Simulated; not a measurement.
# Which axis? Three views of Sr₄Cl₆O

Sr₄Cl₆O, hexagonal, space group P6₃mc (No. 186), with a = 9.491 Å and c = 7.227 Å. The picture shows the structure after relaxing cell and atoms with r²SCAN.

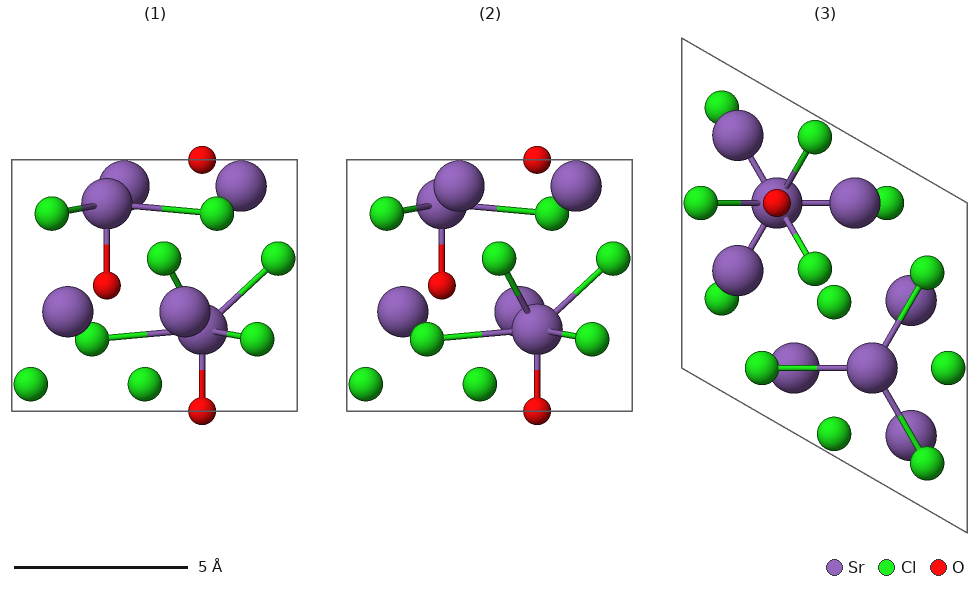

## Read from the plot

1. Which panel looks down c?

## Answers

1. Panel (3). Down c the outline of a hexagonal cell is a rhombus with angles of 60° and 120°, 9.49 Å on a side. The other two show rectangles of 8.22 by 7.23 Å, since a and b make an angle of 120° and so one of them is seen foreshortened.

Atoms that lie behind one another merge in such a view: the 23 balls drawn show at 17 places down a, 17 places down b and 20 places down c.

The structure is taken as given: this run doesn't tell whether it is the form that the compound takes at room conditions.

The run (cell relaxation, r2SCAN, Sr4Cl6O, 22 atoms, k-mesh 4×4×4, cutoff 500 eV) took 46 s on 4 threads of AMD EPYC 9R45 (Zen 5), shared host.
